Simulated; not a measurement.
## Bi_Ga in GaN (P6_3mc), charge −1

How does the lattice of GaN (P6_3mc) respond to Bi_Ga at charge −1, and which states lie at the filling edge? The model is a cell of 72 host atoms with 1 Ga taken out and 1 Bi put in.

Program: an electronic-structure code. Level of theory: plane-wave PAW DFT, r2SCAN; relaxation and single points of a defect supercell at fixed charge in a uniform background. Results are calculated unless marked as measured.

## 1. Starting point

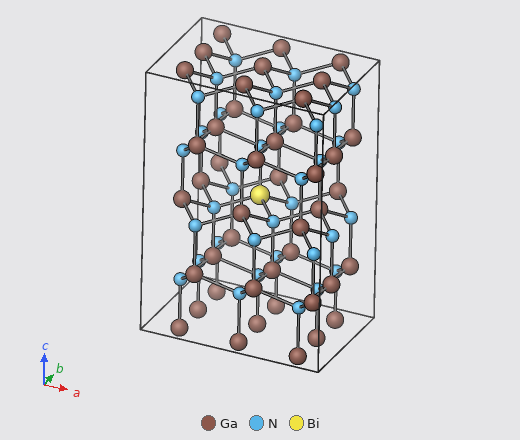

The cell as given, slightly off an axis (gallium brown, nitrogen blue, bismuth yellow). Some periodic images of atoms are drawn too.

The cell holds 72 atoms: 35 Ga, 36 N and 1 Bi. Its edges and angles: a = 9.550 Å, b = 9.550 Å, c = 10.368 Å, α = 90.0°, β = 90.0°, γ = 120.0°. It derives from GaN (space group P6_3mc). Nearest the centre at fractional (0.444, 0.556, 0.500): Bi34 at 0.00 Å, N11 at 1.95 Å, N43 at 1.95 Å, N35 at 1.95 Å, N40 at 1.95 Å, Ga9 at 3.18 Å, Ga13 at 3.18 Å, Ga41 at 3.18 Å. The cell carries charge −1.

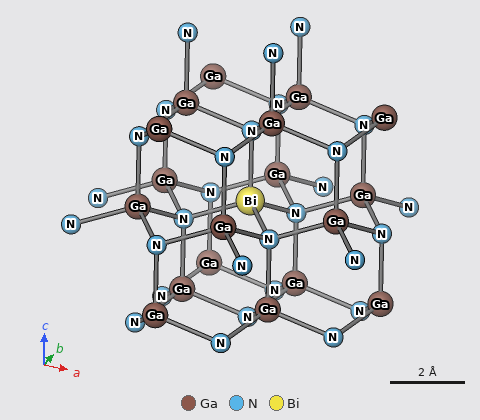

The atoms within 5 Å of the centre.

As a file:

```xyz
72
Lattice="9.5498 0.0000 0.0000 -4.7749 8.2704 0.0000 0.0000 0.0000 10.3677" Properties=species:S:1:pos:R:3 pbc="T T T"
Ga    1.5916    0.9189    2.5873
Ga    0.0000    1.8379    5.1792
N     1.5916    0.9189    4.5405
N     0.0000    1.8379    1.9486
Ga    1.5916    0.9189    7.7711
Ga    0.0000    1.8379   10.3630
N     1.5916    0.9189    9.7243
N     0.0000    1.8379    7.1324
Ga    0.0000    3.6757    2.5873
Ga   -1.5916    4.5947    5.1792
N     0.0000    3.6757    4.5405
N    -1.5916    4.5947    1.9486
Ga    0.0000    3.6757    7.7711
Ga   -1.5916    4.5947   10.3630
N     0.0000    3.6757    9.7243
N    -1.5916    4.5947    7.1324
Ga   -1.5916    6.4325    2.5873
Ga   -3.1833    7.3515    5.1792
N    -1.5916    6.4325    4.5405
N    -3.1833    7.3515    1.9486
Ga   -1.5916    6.4325    7.7711
Ga   -3.1833    7.3515   10.3630
N    -1.5916    6.4325    9.7243
N    -3.1833    7.3515    7.1324
Ga    4.7749    0.9189    2.5873
Ga    3.1833    1.8379    5.1792
N     4.7749    0.9189    4.5405
N     3.1833    1.8379    1.9486
Ga    4.7749    0.9189    7.7711
Ga    3.1833    1.8379   10.3630
N     4.7749    0.9189    9.7243
N     3.1833    1.8379    7.1324
Ga    3.1833    3.6757    2.5873
Bi    1.5916    4.5947    5.1792
N     3.1833    3.6757    4.5405
N     1.5916    4.5947    1.9486
Ga    3.1833    3.6757    7.7711
Ga    1.5916    4.5947   10.3630
N     3.1833    3.6757    9.7243
N     1.5916    4.5947    7.1324
Ga    1.5916    6.4325    2.5873
Ga    0.0000    7.3515    5.1792
N     1.5916    6.4325    4.5405
N     0.0000    7.3515    1.9486
Ga    1.5916    6.4325    7.7711
Ga    0.0000    7.3515   10.3630
N     1.5916    6.4325    9.7243
N     0.0000    7.3515    7.1324
Ga    7.9582    0.9189    2.5873
Ga    6.3665    1.8379    5.1792
N     7.9582    0.9189    4.5405
N     6.3665    1.8379    1.9486
Ga    7.9582    0.9189    7.7711
Ga    6.3665    1.8379   10.3630
N     7.9582    0.9189    9.7243
N     6.3665    1.8379    7.1324
Ga    6.3665    3.6757    2.5873
Ga    4.7749    4.5947    5.1792
N     6.3665    3.6757    4.5405
N     4.7749    4.5947    1.9486
Ga    6.3665    3.6757    7.7711
Ga    4.7749    4.5947   10.3630
N     6.3665    3.6757    9.7243
N     4.7749    4.5947    7.1324
Ga    4.7749    6.4325    2.5873
Ga    3.1833    7.3515    5.1792
N     4.7749    6.4325    4.5405
N     3.1833    7.3515    1.9486
Ga    4.7749    6.4325    7.7711
Ga    3.1833    7.3515   10.3630
N     4.7749    6.4325    9.7243
N     3.1833    7.3515    7.1324
```

The host's dielectric constants go in as inputs: (5.83, 5.83, 6.02) for the electrons alone, (10.10, 10.10, 11.19) with the ions, computed on the host (DFPT, PBEsol, on the r2SCAN cell), and a cell off the functional's own equilibrium shifts the ionic part.

The cell's shortest repeat is 9.5 Å.

The run is spin-polarised, with the moment locked to 1 μB.

## 2. Relaxing the atoms, r2SCAN

Random displacements of about 0.05 Å break the site symmetry at the start, so that the relaxation can reach a distorted minimum if there is one. Forces are taken at one point at (¼, ¼, ¼). The cell holds 1 electron more than the neutral one, with a uniform background that keeps it neutral on the whole. The electron count is odd, so at least one spin is unpaired; this run locks the moment at 1 μB.

The input, qm1_M1.relax/input.yaml:

```yaml
crystal:
  lattice:
    - [3.18327254, 0.0, 0.0]
    - [-1.59163627, 2.75679489, 0.0]
    - [0.0, 0.0, 5.18383161]
  atoms:
    - { symbol: Ga, position: [0.66666667, 0.33333333, 0.49910624] }
    - { symbol: Ga, position: [0.33333333, 0.66666667, 0.99910624] }
    - { symbol: "N", position: [0.66666667, 0.33333333, 0.87589376] }
    - { symbol: "N", position: [0.33333333, 0.66666667, 0.37589376] }
  supercell: [3, 3, 2]
  defects: [{ substitution: { at: 33, symbol: Bi } }]
total_charge: -1
basis:
  ecutwfc: 500
  xc_grid: 2
hamiltonian:
  xc: r2scan
  pseudopotentials: { kind: paw, paw: { folder: soft_1 } }
kpoints:
  mp_grid: { grid: [1, 1, 1], shift: [0.25, 0.25, 0.25] }
magnetization:
  spin_polarized: true
  initial_magnetization: 1
  spin_locking: { lock_magnetization: hard }
scf:
  occupations: { method: fixed }
  max_iter: 60
output:
  forces: true
  charged_corrections: { epsilon: [5.83, 5.83, 6.02], static_epsilon: [10.1, 10.1, 11.19] }
relax:
  f_tol: 0.02
  max_steps: 80
  random_displacement: { amplitude: 0.05, seed: 2475 }
checkpoint:
  write: "../qm1_M1.relax.run"
  compress: false
  write_wavefunctions: true
  write_every: 100000
```

Run with:

```sh
$ dft run input.yaml --threads 8 --pin off --max-ram 15073MiB --backend cpu --events-out ev --progress --plain --runs-dir out
```

Numbers of over 12 decimals in the logs are rounded to 6 here.

Output:

```text
[... repeated set-up lines and file paths are left out, and long positions are rounded to six places ...]
Warning: This run holds its total moment fixed (magnetization.spin_locking.lock_magnetization: hard) and mixes its density by anderson or broyden (scf.mixing.algorithm, typed or taken by auto). [...]
Engine: dft, aarch64-unknown-linux-gnu
Pseudopotentials: kind: paw
Pseudopotential: Ga, paw, valence charge 13, recommended cutoff 500 eV (meta_gga), soft_1/Ga.paw
Pseudopotential: N, paw, valence charge 5, recommended cutoff 500 eV (meta_gga), soft_1/N.paw
Pseudopotential: Bi, paw, valence charge 15, recommended cutoff 500 eV (meta_gga), soft_1/Bi.paw
Functional definition: r2SCAN
  parameter k0 = 0.174
  parameter k1 = 0.065
  parameter a1 = 4.9479
  exchange = r2scan_x(k0 = k0, k1 = k1, a1 = a1)
  correlation = r2scan_c
Crystal: 72 atoms, lattice volume = 818.845 Å³
Basis set: ecut = 500 eV, 20899 PW (Γ), exchange–correlation on 144×144×160 points (8 copies of the dense FFT grid, shifted against one another)
Bands: 398, of which v1, the nominal top of the filled ones, is band 326 counted from 1 (325 counted from 0)
Symmetry: 1 space group operations
k-points: 1
Non-local potential: Ga, projectors of the file, l = 0: 2, l = 1: 2, l = 2: 3, l = 3: 1
Non-local potential: N, projectors of the file, l = 0: 2, l = 1: 2, l = 2: 1
Non-local potential: Bi, projectors of the file, l = 0: 2, l = 1: 2, l = 2: 2, l = 3: 1
PAW form: soft (Blöchl's): semilocal exchange-correlation on the pseudo side does not see the compensation charge
PAW frozen core: Ga, regenerated for the run's functional (the file was generated under x = pbe(κ = 0.804, μ = 0.219515), c = pbe(β = 0.066725))
PAW frozen core: N, regenerated for the run's functional (the file was generated under x = pbe(κ = 0.804, μ = 0.219515), c = pbe(β = 0.066725))
PAW frozen core: Bi, regenerated for the run's functional (the file was generated under x = pbe(κ = 0.804, μ = 0.219515), c = pbe(β = 0.066725))
PAW one-centre angular grid: Ga, 590 points (default); XC on 160 Gauss nodes
PAW one-centre angular grid: N, 302 points (default); XC on 160 Gauss nodes
PAW one-centre angular grid: Bi, 590 points (default); XC on 160 Gauss nodes
Initial density: superposition of atomic densities (chi_scale 0.1, normalization cell, long waves kept (reshape's long-wave potential 0.07 eV rms))
Starting moments: Σ|m| = 1 μB on 72 of 72 sites
Initial wavefunctions: pseudopotential atomic-orbital guess
Functional: x = r2scan, c = r2scan; τ floored in thin density (d = 2e-4 eV/Å³)
SCF iter   1: F=—  HF=-158966.355575 eV  |F-HF|=—  |Δ(HF+E_count)|=         —  Δρ=5.66e-2 (↑5.53e-2 ↓5.66e-2)  dr2=8.90e1  dr2_τ=2.71e0  dr2_m=3.11e-2  M=1.000 μB ∫|m|=1.030 μB  β_m=1.20  ethr=3.10e-3  ⟨swp⟩=4.0  Hψ=2730  notcnv=0  defer=138
preconditioner: auto → Resta (q_TF=auto, 2.626 Å⁻¹)  ε∞=4.4  [insulator: Δε(μ)=0.428 eV  Ē_g=17.890 eV  n_scr=236 (ndim 8)  ℏωp=33.1 eV  f_vac=0.000  ε∞_Penn≈4.4]
spin=Collinear: Resta preconditioning applied to the charge; magnetization (m = ρ↑ − ρ↓) channel mixes plain (no charge-response kernel on spin).
SCF iter   2: F=—  HF=-158952.146510 eV  |F-HF|=—  |Δ(HF+E_count)|=    1.42e1  Δρ=3.54e-2 (↑3.54e-2 ↓3.50e-2)  dr2=3.10e1  dr2_τ=1.34e-1  dr2_m=9.83e-4  M=1.000 μB ∫|m|=1.124 μB  β_m=1.20  ethr=3.10e-3  ⟨swp⟩=2.0  Hψ=1510  notcnv=0  defer=130  κ⁻¹=1.0e0(r=1)
SCF iter   3: F=—  HF=-158949.850774 eV  |F-HF|=—  |Δ(HF+E_count)|=    2.30e0  Δρ=1.68e-2 (↑1.63e-2 ↓1.68e-2)  dr2=4.84e0  dr2_τ=2.94e-2  dr2_m=2.00e-3  M=1.000 μB ∫|m|=1.163 μB  β_m=1.20  ethr=3.10e-3  ⟨swp⟩=2.0  Hψ=1308  notcnv=0  defer=136  κ⁻¹=7.5e-2(r=2)
SCF iter   4: F=—  HF=-158949.954961 eV  |F-HF|=—  |Δ(HF+E_count)|=   1.04e-1  Δρ=9.53e-3 (↑9.53e-3 ↓9.38e-3)  dr2=1.57e0  dr2_τ=1.54e-2  dr2_m=2.89e-4  M=1.000 μB ∫|m|=1.139 μB  β_m=1.20  ethr=7.43e-4  ⟨swp⟩=2.0  Hψ=874  notcnv=0  defer=141  κ⁻¹=9.5e-3(r=3)
SCF iter   5: F=—  HF=-158949.893392 eV  |F-HF|=—  |Δ(HF+E_count)|=   6.16e-2  Δρ=2.13e-3 (↑2.13e-3 ↓1.89e-3)  dr2=7.01e-2  dr2_τ=6.59e-4  dr2_m=6.85e-4  M=1.000 μB ∫|m|=1.120 μB  β_m=1.20  ethr=2.42e-4  ⟨swp⟩=3.0  Hψ=1316  notcnv=0  defer=140  κ⁻¹=2.1e-4(r=4)
SCF iter   6: F=—  HF=-158949.932369 eV  |F-HF|=—  |Δ(HF+E_count)|=   3.90e-2  Δρ=1.56e-3 (↑1.29e-3 ↓1.56e-3)  dr2=3.04e-2  dr2_τ=1.86e-4  dr2_m=2.87e-4  M=1.000 μB ∫|m|=1.135 μB  β_m=1.20  ethr=1.08e-5  ⟨swp⟩=2.0  Hψ=1305  notcnv=0  defer=141  κ⁻¹=1.7e-4(r=5)
SCF iter   7: F=—  HF=-158949.954613 eV  |F-HF|=—  |Δ(HF+E_count)|=   2.22e-2  Δρ=4.84e-4 (↑4.84e-4 ↓4.24e-4)  dr2=3.44e-3  dr2_τ=3.24e-5  dr2_m=1.14e-4  M=1.000 μB ∫|m|=1.139 μB  β_m=1.20  ethr=4.68e-6  ⟨swp⟩=2.0  Hψ=1305  notcnv=0  defer=141  κ⁻¹=4.3e-5(r=6)
SCF iter   8: F=—  HF=-158949.955120 eV  |F-HF|=—  |Δ(HF+E_count)|=   5.07e-4  Δρ=1.70e-4 (↑1.70e-4 ↓1.67e-4)  dr2=5.02e-4  dr2_τ=6.99e-6  dr2_m=2.66e-6  M=1.000 μB ∫|m|=1.131 μB  β_m=1.20  ethr=5.28e-7  ⟨swp⟩=2.0  Hψ=1451  notcnv=0  defer=141  κ⁻¹=3.8e-6(r=7)
SCF iter   9: F=—  HF=-158949.955558 eV  |F-HF|=—  |Δ(HF+E_count)|=   4.37e-4  Δρ=7.98e-5 (↑7.40e-5 ↓7.98e-5)  dr2=1.17e-4  dr2_τ=1.84e-6  dr2_m=1.30e-6  M=1.000 μB ∫|m|=1.131 μB  β_m=1.20  ethr=7.71e-8  ⟨swp⟩=2.0  Hψ=1309  notcnv=0  defer=141  κ⁻¹=2.1e-6(r=8)
SCF iter  10: F=—  HF=-158949.955779 eV  |F-HF|=—  |Δ(HF+E_count)|=   2.22e-4  Δρ=3.80e-5 (↑3.80e-5 ↓3.60e-5)  dr2=2.19e-5  dr2_τ=2.57e-7  dr2_m=3.35e-7  M=1.000 μB ∫|m|=1.132 μB  β_m=1.20  ethr=1.79e-8  ⟨swp⟩=2.0  Hψ=1306  notcnv=0  defer=141  κ⁻¹=1.0e-6(r=8)
SCF iter  11: F=—  HF=-158949.955829 eV  |F-HF|=—  |Δ(HF+E_count)|=   4.91e-5  Δρ=2.62e-5 (↑2.46e-5 ↓2.62e-5)  dr2=9.45e-6  dr2_τ=7.49e-8  dr2_m=6.41e-8  M=1.000 μB ∫|m|=1.132 μB  β_m=1.20  ethr=1.54e-9  ⟨swp⟩=3.0  Hψ=2096  notcnv=0  κ⁻¹=7.7e-7(r=8)
SCF iter  12: F=—  HF=-158949.955842 eV  |F-HF|=—  |Δ(HF+E_count)|=   1.33e-5  Δρ=1.40e-5 (↑1.40e-5 ↓1.27e-5)  dr2=2.61e-6  dr2_τ=2.54e-8  dr2_m=7.72e-8  M=1.000 μB ∫|m|=1.131 μB  β_m=1.20  ethr=1.45e-9  ⟨swp⟩=3.0  Hψ=2106  notcnv=0  κ⁻¹=4.7e-7(r=8)
SCF iter  13: F=-158949.955845 eV  HF=-158949.955845 eV  |F-HF|=1.45e-7  |Δ(HF+E_count)|=   3.09e-6  Δρ=2.86e-6 (↑2.80e-6 ↓2.86e-6)  dr2=1.63e-7  dr2_τ=1.54e-9  dr2_m=1.18e-8  M=1.000 μB ∫|m|=1.132 μB  ethr=4.02e-10  ⟨swp⟩=3.0  Hψ=2082  notcnv=0
SCF 1 converged in 13 iterations: F = -158949.955845 eV  dr2 = 1.63e-7
  greatest PAW one-centre occupation: 0.994 electrons in one spin orbital (limit 2), on the Ga atom at site 68 (counted from 0), in its partial waves of l = 2
[...]
relax step   6: F+E_penalty+E_count = -158956.09612327 eV  Δ(F+E_penalty+E_count) = -9.006e-2 eV  max|allowed force component| = 1.597e-1 eV/Å  Δτ_max = 0.0773 Å  (12 SCF iters, accepted)
relax step   7: F+E_penalty+E_count = -158956.07956410 eV  Δ(F+E_penalty+E_count) = +1.656e-2 eV  max|allowed force component| = 5.197e-1 eV/Å  Δτ_max = 0.1000 Å  (9 SCF iters, dr2 threshold 2.40e-6 eV, rejected (line search))
relax step   8: F+E_penalty+E_count = -158956.10629309 eV  Δ(F+E_penalty+E_count) = -1.017e-2 eV  max|allowed force component| = 1.002e-1 eV/Å  Δτ_max = 0.0500 Å  (11 SCF iters, accepted)
relax step   9: F+E_penalty+E_count = -158956.10992459 eV  Δ(F+E_penalty+E_count) = -3.631e-3 eV  max|allowed force component| = 5.187e-2 eV/Å  Δτ_max = 0.0129 Å  (8 SCF iters, dr2 threshold 9.43e-7 eV, accepted)
relax step  10: F+E_penalty+E_count = -158956.11029631 eV  Δ(F+E_penalty+E_count) = -3.717e-4 eV  max|allowed force component| = 1.695e-2 eV/Å  Δτ_max = 0.0036 Å  (7 SCF iters, dr2 threshold 7.21e-7 eV, accepted)
iter 1 solved again at ethr=4.41e-12 eV; its pass at ethr=3.10e-3 eV (dr2=2.87e-8 eV) is discarded
SCF iter   1: F=—  HF=-158956.110296 eV  |F-HF|=—  |Δ(HF+E_count)|=         —  Δρ=1.14e-6 (↑1.11e-6 ↓1.14e-6)  dr2=2.86e-8  dr2_τ=3.12e-10  dr2_m=9.03e-10  M=1.000 μB ∫|m|=1.140 μB  β_m=1.20  ethr=4.41e-12  ⟨swp⟩=2.5  Hψ=2662  notcnv=0  defer=130
SCF iter   2: F=-158956.110296 eV  HF=-158956.110296 eV  |F-HF|=2.79e-8  |Δ(HF+E_count)|=   2.64e-8  Δρ=7.76e-7 (↑7.72e-7 ↓7.76e-7)  dr2=1.46e-8  dr2_τ=1.07e-10  dr2_m=6.05e-11  M=1.000 μB ∫|m|=1.140 μB  ethr=4.40e-12  ⟨swp⟩=1.0  Hψ=1903  notcnv=0
SCF 11 converged in 2 iterations: F = -158956.110296 eV  dr2 = 1.46e-8
relax step  11: F+E_penalty+E_count = -158956.11029631 eV  Δ(F+E_penalty+E_count) = -8.615e-9 eV  max|allowed force component| = 1.693e-2 eV/Å  Δτ_max = 0.0000 Å  (2 SCF iters, accepted)
NSCF: frozen V_eff on 1 k-points
the band table was solved once a step of the walk had ended and its energy, with any forces and stress, was formed, with the checks that follow a solve (2992 applications of the Hamiltonian). They found nothing against the state; [...]
iter 1 solved again at ethr=2.25e-12 eV; its pass at ethr=3.10e-3 eV (dr2=1.46e-8 eV) is discarded
SCF iter   1: F=—  HF=-158956.110296 eV  |F-HF|=—  |Δ(HF+E_count)|=         —  Δρ=7.76e-7 (↑7.72e-7 ↓7.76e-7)  dr2=1.46e-8  dr2_τ=1.07e-10  dr2_m=6.15e-11  M=1.000 μB ∫|m|=1.140 μB  β_m=1.20  ethr=2.25e-12  ⟨swp⟩=2.0  Hψ=2823  notcnv=0
SCF iter   2: F=-158956.110296 eV  HF=-158956.110296 eV  |F-HF|=1.66e-8  |Δ(HF+E_count)|=   1.45e-8  Δρ=5.85e-7 (↑5.82e-7 ↓5.85e-7)  dr2=8.49e-9  dr2_τ=6.01e-11  dr2_m=5.87e-12  M=1.000 μB ∫|m|=1.140 μB  ethr=2.24e-12  ⟨swp⟩=2.0  Hψ=1455  notcnv=0
SCF 12 converged in 2 iterations: F = -158956.110296 eV  dr2 = 8.49e-9
NSCF: frozen V_eff on 1 k-points
the band table was solved once a step of the walk had ended and its energy, with any forces and stress, was formed, with the checks that follow a solve (2204 applications of the Hamiltonian). They found nothing against the state; [...]
SCF converged after 2 iterations
Stability not checked: this state was not tested for a lower state beside it, because the mixer in use, unlike msr1, does not test its closes by its own steps (another_mixer; see scf.mixing.algorithm and scf.lower_state_search)
Magnetization: 1.0000 μB (326.0000 up, 325.0000 down)
Absolute magnetization: 1.1439 μB (∫|ρ↑−ρ↓|, with the PAW one-centre terms)
Spin contamination: 0.0049 ħ² per cell (⟨S²⟩ above its minimum at these occupations)
Per-site moments (μB) at R_I (Å): [(0.000468553, 0.798028), (0.000888996, 0.789711), (0.00642173, 0.799609), [... 69 left out ...]
Free energy (F): -158956.110296 eV
Harris-Foulkes:  -158956.110296 eV  (|F-HF|=1.66e-8)
Internal energy: -158956.110296 eV  (E = F + TS)
E sigma→0 (E₀):  -158956.110296 eV
Fermi energy:    12.843236 (↑ 12.843236, ↓ 11.210488) eV
--- Per-component energies (eV) ---
  E_band       = -437.781991
  E_kinetic    = 8837.894989
  E_local      = -50637.346578  (includes V_loc(G=0)·N_el)
  E_nonlocal   = -1406.830053
  E_hartree    = 31894.922310
  E_xc         = -4275.644998
  E_vxc        = -5155.115241  (∫ρ·V_xc dr)
  E_paw        = -85768.743703  (= ΣΔE_a)
  E_vpaw       = -16148.794085  (= ΣTr[D̂ρ^β])
  E_aug_tail   = 0.001042  (compensation charges beyond the density's cutoff)
  E_vtau       = 282.563624  (kinetic-family band-sum trace: ∫τ·v_τ [+ j·A + Jᵃ·Aᵃ] dr)
  E_ewald      = -57577.317047
  E_core_change = -23.046258  (= ΣΔE_core)
  E_smearing   = -0.000000  (= −TS)
  E_closure    = -0.000000  (closes the sum)
  E_deformation_potential = -18.352991  (in the stress; not in F)
  Σ components = -158956.110296   (vs F -158956.110296, Δ=0.00e0)
--- Forces (eV/Å), atoms counted from 1 ---
  atom   1  Ga    -0.00214660    -0.00145230    -0.00068651
  atom   2  Ga    -0.00177022    -0.00380434    -0.00012380
  [... 6 atoms left out ...]
  atom   9  Ga     0.00295708     0.00127006    -0.00554380
  [... 1 atom left out ...]
  atom  11  N      0.00197400    -0.00638655     0.00598019
  [... 1 atom left out ...]
  atom  13  Ga    -0.00632299     0.00102503    -0.00167277
  [... 19 atoms left out ...]
  atom  33  Ga    -0.00244084    -0.00030288    -0.00678557
  atom  34  Bi    -0.00580829     0.01302980    -0.00877093
  atom  35  N     -0.00497489     0.00415459     0.00492074
  [... 4 atoms left out ...]
  atom  40  N     -0.00123261     0.00099230     0.01077915
  atom  41  Ga    -0.00064103     0.00176482    -0.00730419
  [... 1 atom left out ...]
  atom  43  N      0.00459126    -0.01692753     0.01392294
  [... 1 atom left out ...]
  atom  45  Ga    -0.00047089     0.00170407    -0.00355087
  [... 27 atoms left out ...]
  max |Σ_I F_I| component: 3.63e-3 eV/Å
--- Charged-cell corrections in eV (Makov–Payne, q = -1.000 e, ε = [10.100, 10.100, 11.190]) ---
  F (periodic)     = -158956.110296  (uncorrected; the corrections below are reported, never added to it)
  E_corr1          = +0.209877  (monopole, q²α_M/2ε̄L, of the cell on which ε is isotropic)
  F Makov-Payne    = -158955.900419  (F + E_corr1; no measured alignment; for a localised charge, not one spread in a band: unchecked)
  no potential alignment in this run, which stands beside a crystal: run the host's input off dft write-host-input, and read the two finished runs by dft place-levels (neither reads a slab, a wire or a sheet, whose cell leaves a vacuum)
--- Band table (eV) ---
  k-point 0 ↑: bands = ["-12.2061", "-12.1574", "-12.0913", "-12.0547", [... 390 left out ...] "19.0237", "19.0721", "19.1655", "19.2112"]
  k-point 0 ↓: bands = ["-12.1987", "-12.1514", "-12.0358", "-11.9844", [... 390 left out ...] "19.0535", "19.0980", "19.1994", "19.2495"]
--- Relaxed structure (11 steps of the walk, 9 accepted, 0 SCFs on fresh bases) ---
  F+E_penalty+E_count = -158956.11029631 eV   max|allowed force component| = 1.693e-2 eV/Å
  atoms:
    - { symbol: Ga, position: [0.221378, 0.109696, 0.249322] }
    - { symbol: Ga, position: [0.112107, 0.225428, 0.498095] }
    [... 6 atoms left out ...]
    - { symbol: Ga, position: [0.219393, 0.443400, 0.241140] }
    [... 1 atom left out ...]
    - { symbol: N, position: [0.195666, 0.435036, 0.422220] }
    [... 1 atom left out ...]
    - { symbol: Ga, position: [0.216471, 0.440174, 0.759057] }
    [... 19 atoms left out ...]
    - { symbol: Ga, position: [0.557188, 0.440999, 0.238497] }
    - { symbol: Bi, position: [0.456252, 0.547949, 0.517377] }
    - { symbol: N, position: [0.574214, 0.423097, 0.419067] }
    [... 4 atoms left out ...]
    - { symbol: N, position: [0.444201, 0.554664, 0.746411] }
    - { symbol: Ga, position: [0.554827, 0.778871, 0.240488] }
    [... 1 atom left out ...]
    - { symbol: N, position: [0.562705, 0.802393, 0.421997] }
    [... 1 atom left out ...]
    - { symbol: Ga, position: [0.559119, 0.782635, 0.759461] }
    [... 27 atoms left out ...]
```

The job ended after 6.3 min (8 threads of Arm Neoverse V2, shared host; peak memory 5.1 GiB).

(Continued in part 2 of 2.)

[Logs are printed without paths, hosts, clocks, repeated set-up lines and the standing remarks that a program may print on its own settings, such as how far it seeks lower states.]

[Hosts, paths, dates, database ids (printed as entryN), source tags and the programs' standing remarks are cut or masked in the printed files.]

[A defect's name tells the site on which it was built; relaxed atoms can leave that site.]

[For some hosts the program warned that the k-mesh of the response run may be too coarse for force constants and the static dielectric constant; such warnings are not shown here.]
